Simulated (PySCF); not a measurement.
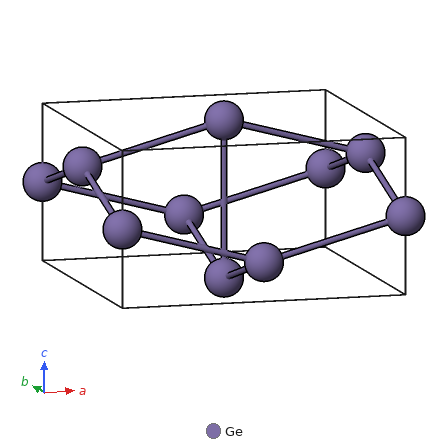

System: Ge, space group I4_1/amd (No. 141). The picture shows the conventional cell.

Starting cell:
```
CELL_PARAMETERS angstrom
-2.57449 2.57449 1.39741
2.57449 -2.57449 1.39741
2.57449 2.57449 -1.39741
ATOMIC_POSITIONS crystal
Ge 0.50000 0.50000 0.00000
Ge 0.25000 0.75000 0.50000
```

Method: periodic DFT in Gaussian orbitals, no spin polarisation; energies at scaled volumes of the given cell, shape and fractions fixed, counted from the fit's minimum, third-order Birch-Murnaghan fit (PySCF 2.14.0). Level: PBEsol.

- k mesh: 4×4×4
- occupations: Fermi–Dirac
- smearing width: 0.05 eV
- potentials: DZVP MOLOPT SR/GTH PBE
- density cutoff: 112 Ha
- program settings: basis Ge DZVP-MOLOPT-SR-GTH-q4

What does the calculation give for the energy against volume? The volume takes the values 17.41, 17.78, 18.15, 18.52, 18.89, 19.27, 19.64 Å³/atom.

A third-order Birch–Murnaghan fit gives V0 = 19.35 Å³/atom, B0 = 74.3 GPa and B′ = 4.4. The energy is 54.56 meV/atom at volume 17.41 Å³/atom and 0.94 meV/atom at 19.64 Å³/atom; the lowest computed point is at volume 19.27 Å³/atom (0.09 meV/atom), in a single well.

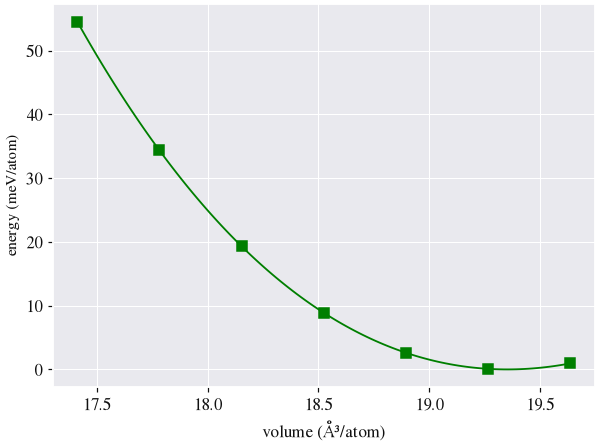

Note: coarse k mesh; shape and atomic fractions are frozen while scaling, which makes layered, chain and framework solids too stiff.

Cost: the PySCF run behind this (2 atoms in its input) took 7.9 min of wall time on 4 threads of Arm Neoverse V1. The host was shared with other jobs, which can slow a run.
